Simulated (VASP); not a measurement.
# CuRh₂S₄: electron bands, by element

Cuprorhodsite (CuRh₂S₄) (space group Fd3̄m, No. 227), with a = 9.711 Å. Calculated in VASP with the PBEsol functional (4 × 4 × 4 k-points). The size of the dots shows how much of each state lies on each element, as shares of the weight projected on atoms.

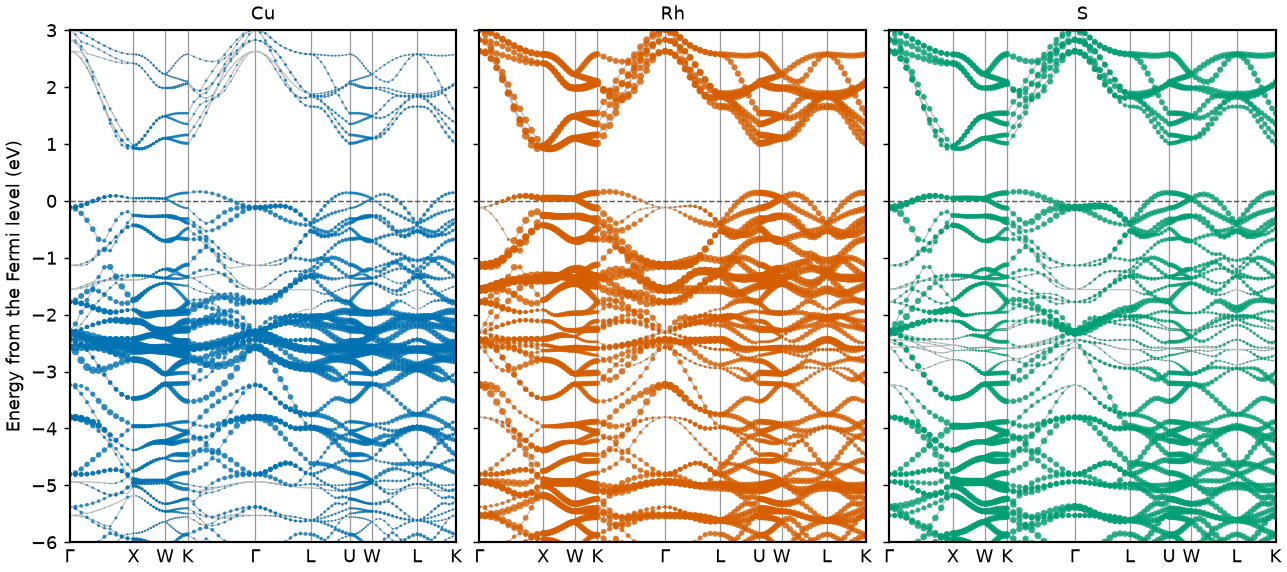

Within 0.3 eV of the Fermi level the states on these lines have 43 % of their weight on Rh, 40 % on S and 16 % on Cu. The run leaves out spin–orbit coupling, which splits some of these bands by up to a few tenths of an eV.

Measured cost: 3.3 min on 8 MPI ranks of Intel Xeon 6975P-C (Granite Rapids), shared host (VASP, SCF and bands, PBEsol, CuRh2S4, 14 atoms, k-mesh 4×4×4, cutoff 400 eV).
